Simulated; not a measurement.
# Formation energy of F_i in In₂O₃

An F interstitial, placed in a void of the lattice (F_i) in In₂O₃ (R3̄c), in a supercell of 80 atoms, by r²SCAN. Formation energies are given with chemical potentials of the pure elements. The solid line is the lowest formation energy, dotted lines continue each charge state, and the slope is the charge.

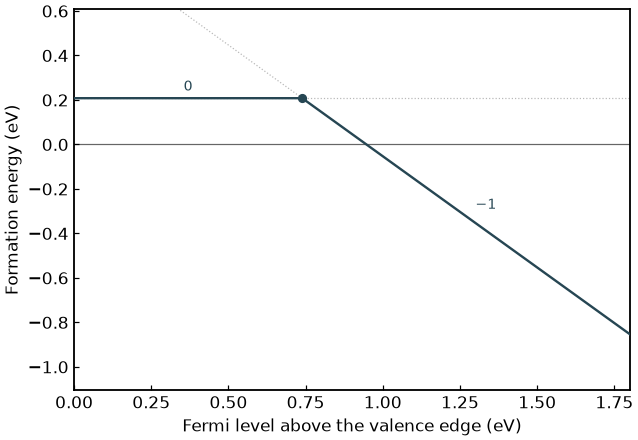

## Questions

1. Which charge state is the lowest with the Fermi level 1.1 eV above the valence edge, and what does the defect cost there?
2. Where is the level ε(0/−1)?

## Answers

1. −1, at −0.15 eV.
2. 0.74 eV above the valence edge, which is 1.06 eV below the conduction edge.

Where a line runs below zero the crystal would take up the defect until the Fermi level has moved. Charge states from 0 to −1 were run. Only this site was run; in some charge states another one may be lower. Charged states carry corrections for the periodic images and the potential's zero, of up to 0.07 eV. The gap is 1.80 eV in r²SCAN, as a rule still less than the measured one. F is taken from the pure element. If one of its compounds is more stable under these conditions, the defect costs more, by the same amount in every charge state.

Values given without a source come from calculations.

Measured cost of this study's runs, whether or not they are used above, all on 4 threads of Arm Neoverse V2, shared host:

| run | level | formula | atoms | charge | k-mesh | cutoff | wall time |
| --- | --- | --- | --- | --- | --- | --- | --- |
| relaxation of atoms | r2SCAN | In32O48F | 81 | -1 | 1×1×1 | 500 eV | 4.3 min |
| relaxation of atoms | r2SCAN, spin-polarised | In32O48F | 81 | 0 | 1×1×1 | 500 eV | 23 min |
| relaxation of atoms and bands | r2SCAN | In2O3 | 10 | 0 | 2×2×2 | 500 eV | 19 s |
| SCF, from a saved state | r2SCAN | In32O48F | 81 | -1 | 2×2×2 | 500 eV | 3.8 min |
| SCF, from a saved state | r2SCAN, spin-polarised | In32O48F | 81 | 0 | 2×2×2 | 500 eV | 12 min |
| SCF and fields at the nuclei, from a saved state | r2SCAN, spin-polarised | In32O48F | 81 | 0 | 2×2×2 | 500 eV | 10 min |
| SCF and bands | r2SCAN | In2O3 | 10 | 0 | 4×4×4 | 500 eV | 22 s |
| place-levels (post-processing) | r2SCAN | In32O48F | 81 | 0 | – | – | 0.22 s |

Each time is that of one step. Some steps read the files of earlier runs, which need not all be listed here.
